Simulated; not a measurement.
# AlCo3C: one candidate structure

Where does AlCo3C go from the start given, structure listed in a database for this formula (Pm-3m, No. 221)?

Computed with an electronic-structure code (DFT PBE, scalar-relativistic, plane waves, PAW, unless a step's input says otherwise).

## (1) The structure to begin with

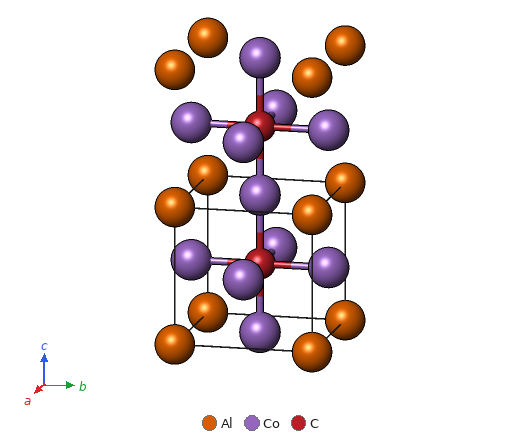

The starting structure, seen slightly off an axis (aluminium orange, cobalt purple, carbon red). 1×1×2 cells are drawn. Atoms on the faces are drawn again on the opposite ones.

Structure file:

```
CELL_PARAMETERS angstrom
3.72291 0.00000 0.00000
0.00000 3.72291 0.00000
0.00000 0.00000 3.72291
ATOMIC_POSITIONS crystal
Al 0.00000 0.00000 0.00000
Co 0.00000 0.50000 0.50000
Co 0.50000 0.00000 0.50000
Co 0.50000 0.50000 0.00000
C 0.50000 0.50000 0.50000
```

## (2) Probe: one point at the start

Input file input.yaml:

```yaml
crystal:
  lattice:
    - [3.722911, 0.0, 0.0]
    - [0.0, 3.722911, 0.0]
    - [0.0, 0.0, 3.722911]
  atoms:
    - { symbol: Al, position: [0.0, 0.0, 0.0] }
    - { symbol: Co, position: [0.0, 0.5, 0.5], spin: 3.0 }
    - { symbol: Co, position: [0.5, 0.0, 0.5], spin: 3.0 }
    - { symbol: Co, position: [0.5, 0.5, 0.0], spin: 3.0 }
    - { symbol: C, position: [0.5, 0.5, 0.5] }
basis:
  ecutwfc: 420
kpoints:
  mp_grid: { grid: [6, 6, 6] }
hamiltonian:
  xc: pbe
scf:
  occupations: { method: gaussian, width: 0.1 }
  lower_state_search: "off"
output:
  forces: true
  stress: true
  eigenvalues: true
  populations: true
magnetization:
  spin_polarized: true
```

On the command line:

```
dft run input.yaml --threads 1 --pin off --max-ram 2560MiB --backend cpu --events-out ev --progress --plain --runs-dir out
```

The log of the run (excerpt; [...] marks lines left out):

```text
Warning: RAYON_NUM_THREADS=1 ignored (pool sized by the plan → 1); use --threads N
[...]
Pseudopotentials: kind: paw
Pseudopotential: Al, paw, valence charge 3, recommended cutoff 420 eV (normal), Al.paw
Pseudopotential: Co, paw, valence charge 17, recommended cutoff 420 eV (normal), Co.paw
Pseudopotential: C, paw, valence charge 4, recommended cutoff 420 eV (normal), C.paw
Functional definition: PBE
[...]
Crystal: 5 atoms, lattice volume = 51.600 Å³
Basis set: ecut = 420 eV, 1021 PW (Γ), exchange–correlation on 50×50×50 points (8 copies of the dense FFT grid, shifted against one another)
Bands: 41, of which v1, the nominal top of the filled ones, is band 29 counted from 1 (28 counted from 0)
Symmetry: 48 space group operations
Space group: Pm-3m (ITA 221), of the structure as read, at distance tolerance 3.7e-5 Å
Magnetic group: BNS 221.92 (UNI 1594), of the structure as read, at distance tolerance 3.7e-5 Å
k-points: 20 of 216
[...]
Starting moments: Σ|m| = 9 μB on 3 of 5 sites
[...]
SCF iter   1: F=—  HF=-16166.877656 eV  |F-HF|=—  |Δ(HF+E_count)|=         —  Δρ=1.64e-1 (↑1.25e-1 ↓1.64e-1)  dr2=4.63e0  dr2_m=9.38e0  M=4.133 μB ∫|m|=4.818 μB  β_m=0.30  ethr=3.10e-3  ⟨swp⟩=6.9  Hψ=6376  notcnv=0  defer=9
[...]
spin=Collinear: Kerker preconditioning applied to the charge; magnetization (m = ρ↑ − ρ↓) channel mixes plain (no charge-response kernel on spin).
[...]
WARN: the starting moments were not kept: the SCF closed with an absolute magnetisation of 1.6e-5 μB, where they sum to 9 μB in size (3 sites). That is at most 0.1 of that sum. Measured as dr2_m measures the in/out step, that magnetisation stands 1.7e-10 eV from none, at or under the [...]
SCF converged after 40 iterations
Magnetization: 0.0000 μB (29.0000 up, 29.0000 down)
Absolute magnetization: 0.0000 μB (∫|ρ↑−ρ↓|, with the PAW one-centre terms)
Spin contamination: 0.0000 ħ² per cell (⟨S²⟩ above its minimum at these occupations)
Per-site moments (μB) at R_I (Å): [(-5.496028476500595e-7, 1.085904440714771), (4.2378365443296516e-6, 0.76785039375), (4.237836543196289e-6, 0.76785039375), (4.237836544017379e-6, 0.76785039375), (-6.343975239359958e-7, 0.76785039375)]
Free energy (F): -16168.012300 eV
[...]
E sigma→0 (E₀):  -16168.006627 eV
Entropy (-TS):   -0.011347 eV (-2.269 meV/atom)
Fermi energy:    15.943809 eV
[...]
--- Forces (eV/Å), atoms counted from 1 ---
  atom   1  Al    -0.00000000    -0.00000000    -0.00000000
  atom   2  Co     0.00000000     0.00000000    -0.00000000
  atom   3  Co     0.00000000    -0.00000000     0.00000000
  atom   4  Co     0.00000000    -0.00000000    -0.00000000
  atom   5  C      0.00000000    -0.00000000     0.00000000
[...]
--- Stress (GPa, compression-positive) ---
       -0.784158       0.000000       0.000000
       -0.000000      -0.784158       0.000000
        0.000000       0.000000      -0.784158
  P = ⅓ Tr σ = -0.7842 GPa (-7.842 kbar)
--- Band table (eV; the first three rows and the last of 40) ---
[...]
--- Löwdin populations: 5 sites ---
  site symbol       q [e]    m [muB]
     0     Al      3.3870    -0.0000
     1     Co     16.4733     0.0000
     2     Co     16.4733     0.0000
     3     Co     16.4733     0.0000
     4      C      4.7643    -0.0000
  spilling = 0.007392 (of n_electrons = 58.000000)
```

It took 64 s on 1 thread of Arm Neoverse V1, shared host; peak memory 0.48 GiB.

By site:

| atom | Löwdin electrons |
| --- | --- |
| Al1 | 3.39 |
| Co2 | 16.47 |
| Co3 | 16.47 |
| Co4 | 16.47 |
| C5 | 4.76 |

The Löwdin counts miss 0.43 of the 58 electrons, which the atomic orbitals do not span, so they are no charges.

From the probe: pressure -0.8 GPa, largest force 0.00 eV/Å, gap on this mesh none (metal). By this gap the next run takes a mesh of 10×10×10.

## (3) Relaxing cell and atoms

Input file input.yaml:

```yaml
crystal:
  lattice:
    - [3.722911, 0.0, 0.0]
    - [0.0, 3.722911, 0.0]
    - [0.0, 0.0, 3.722911]
  atoms:
    - { symbol: Al, position: [0.0, 0.0, 0.0] }
    - { symbol: Co, position: [0.0, 0.5, 0.5] }
    - { symbol: Co, position: [0.5, 0.0, 0.5] }
    - { symbol: Co, position: [0.5, 0.5, 0.0] }
    - { symbol: C, position: [0.5, 0.5, 0.5] }
basis:
  ecutwfc: 420
kpoints:
  mp_grid: { grid: [10, 10, 10] }
hamiltonian:
  xc: pbe
scf:
  occupations: { method: gaussian, width: 0.1 }
output:
  forces: true
  stress: true
  eigenvalues: true
relax:
  adjacent_minimum: "off"
  f_tol: 0.01
  max_steps: 80
  cell: { stress_tol: 0.05 }
```

On the command line:

```
dft run input.yaml --threads 1 --pin off --max-ram 2560MiB --backend cpu --events-out ev --progress --plain --runs-dir out
```

The log of the run (excerpt; [...] marks lines left out):

```text
Warning: RAYON_NUM_THREADS=1 ignored (pool sized by the plan → 1); use --threads N
[...]
[... 5 set-up lines as earlier in the session ...]
[...]
Crystal: 5 atoms, lattice volume = 51.600 Å³
Basis set: ecut = 420 eV, 1021 PW (Γ), exchange–correlation on 50×50×50 points (8 copies of the dense FFT grid, shifted against one another)
Bands: 35, of which v1, the nominal top of the filled ones, is band 29 counted from 1 (28 counted from 0)
[... 2 set-up lines as earlier in the session ...]
k-points: 56 of 1000
[...]
        0.000000      -0.000000      -0.006169
  P = ⅓ Tr σ = -0.0062 GPa (-0.062 kbar)
--- Band table (eV; the first three rows and the last of 56) ---
[...]
--- Relaxed structure (3 steps of the walk, 3 accepted, 1 SCFs on fresh bases) ---
  F+E_penalty+E_count = -16168.01347215 eV   max|allowed force component| = 1.609e-28 eV/Å   (the final SCF, on the basis selected at the relaxed cell)
  cell:  # Å, volume = 51.4230 Å³
    - [3.7186552154107653, 2.0663623361654715e-34, -2.0061770254033705e-35]
    - [2.0663623361654715e-34, 3.7186552154107653, 0.0]
    - [-5.216060266048763e-35, 0.0, 3.7186552154107653]
  atoms:
    - { symbol: Al, position: [4.04154913791421e-38, -7.072710966901111e-38, -1.51558092225851e-38] }
    - { symbol: Co, position: [-9.43028128930655e-38, 0.49999999999999994, 0.49999999999999994] }
    - { symbol: Co, position: [0.49999999999999994, 7.241108841343528e-38, 0.49999999999999994] }
    - { symbol: Co, position: [0.49999999999999994, 0.49999999999999994, -6.73591521047293e-39] }
    - { symbol: C, position: [0.49999999999999994, 0.49999999999999994, 0.49999999999999994] }
```

Wall time 28 s (1 thread of Arm Neoverse V1, shared host); peak memory 0.38 GiB.

Relaxation path:

```
step  E - E(step 1) (eV/cell)  largest force component (eV/Å)  pressure (GPa)  volume (Å³)
   1                   0.0000                          0.0000           -0.80        51.60
   2                  -0.0005                          0.0000           -0.38        51.51
   3                  -0.0007                          0.0000            0.00        51.42
   4                  -0.0004                          0.0000           -0.01        51.42
```

Step 1 is the start. Step 4 repeats the geometry before it on a plane-wave basis chosen anew for that cell, so its energy need not be comparable with the rows above.

|  | before | after | change |
| --- | --- | --- | --- |
| a (Å) | 3.723 | 3.719 | -0.1 % |
| b (Å) | 3.723 | 3.719 | -0.1 % |
| c (Å) | 3.723 | 3.719 | -0.1 % |
| volume (Å³/atom) | 10.32 | 10.28 | -0.3 % |
| shortest distance (Å) | 1.861 | 1.859 | -0.1 % |
| space group (0.01 Å) | Pm-3m | Pm-3m | same |

The run keeps the 48 symmetry operations of the start, so it could not have lowered the symmetry.

## (4) Changed: lower_state_search off, f_tol 0.05, max_displacement 0.1

Edit input.yaml of step 3 so:

```diff
@@ -19,10 +19,12 @@
   occupations: { method: gaussian, width: 0.1 }
+  lower_state_search: "off"
 output:
   forces: true
+  eigenvalues: true
   stress: true
-  eigenvalues: true
 relax:
   adjacent_minimum: "off"
-  f_tol: 0.01
+  f_tol: 0.05
   max_steps: 80
   cell: { stress_tol: 0.05 }
+  max_displacement: 0.1
```

On the command line:

```
dft run input.yaml --threads 1 --pin off --max-ram 2560MiB --backend cpu --events-out ev --progress --plain --runs-dir out
```

The log of the run (excerpt; [...] marks lines left out):

```text
Warning: RAYON_NUM_THREADS=1 ignored (pool sized by the plan → 1); use --threads N
[...]
[... 5 set-up lines as earlier in the session ...]
[...]
Crystal: 5 atoms, lattice volume = 51.600 Å³
Basis set: ecut = 420 eV, 1021 PW (Γ), exchange–correlation on 50×50×50 points (8 copies of the dense FFT grid, shifted against one another)
Bands: 35, of which v1, the nominal top of the filled ones, is band 29 counted from 1 (28 counted from 0)
[... 2 set-up lines as earlier in the session ...]
k-points: 56 of 1000
[...]
        0.000000      -0.000000      -0.006169
  P = ⅓ Tr σ = -0.0062 GPa (-0.062 kbar)
--- Band table (eV; the first three rows and the last of 56) ---
[...]
--- Relaxed structure (3 steps of the walk, 3 accepted, 1 SCFs on fresh bases) ---
  F+E_penalty+E_count = -16168.01347215 eV   max|allowed force component| = 1.609e-28 eV/Å   (the final SCF, on the basis selected at the relaxed cell)
  cell:  # Å, volume = 51.4230 Å³
    - [3.7186552154107653, 2.0663623361654715e-34, -2.0061770254033705e-35]
    - [2.0663623361654715e-34, 3.7186552154107653, 0.0]
    - [-5.216060266048763e-35, 0.0, 3.7186552154107653]
  atoms:
    - { symbol: Al, position: [4.04154913791421e-38, -7.072710966901111e-38, -1.51558092225851e-38] }
    - { symbol: Co, position: [-9.43028128930655e-38, 0.49999999999999994, 0.49999999999999994] }
    - { symbol: Co, position: [0.49999999999999994, 7.241108841343528e-38, 0.49999999999999994] }
    - { symbol: Co, position: [0.49999999999999994, 0.49999999999999994, -6.73591521047293e-39] }
    - { symbol: C, position: [0.49999999999999994, 0.49999999999999994, 0.49999999999999994] }
```

Wall time 28 s (1 thread of Arm Neoverse V1, shared host); peak memory 0.38 GiB.

| run | ending | energy change | pressure (GPa) | gap (eV) | force (eV/Å) | cycles | time |
| --- | --- | --- | --- | --- | --- | --- | --- |
| step 3 | converged | 0 | 0.0 | 0.00 | 0.00 | - | 28 s |
| variant | converged | 0.0 meV/atom | 0.0 | 0.00 | 0.00 | - | 28 s |

The changed input (search for lower states, convergence setting and walk settings) leaves the energy the same to the digits printed.

## (5) Results

Formation energies count from the elements, computed with the same settings in runs not shown here.

| quantity | value |
| --- | --- |
| cell | a = 3.719 Å, b = 3.719 Å, c = 3.719 Å, α = 90.00°, β = 90.00°, γ = 90.00° |
| space group | Pm-3m (No. 221) |
| volume | 10.28 Å³/atom |
| gap on the mesh | none (metal) |
| formation energy from the elements | -0.221 eV/atom |

The space group stayed Pm-3m, and from the first guess the volume went from 10.32 to 10.28 Å³/atom. With -0.22 eV/atom it lies under the elements, which doesn't yet make it stable against other compounds of them. A spin-polarised run here lost its starting moments, which speaks against magnetism, though one start doesn't rule it out.
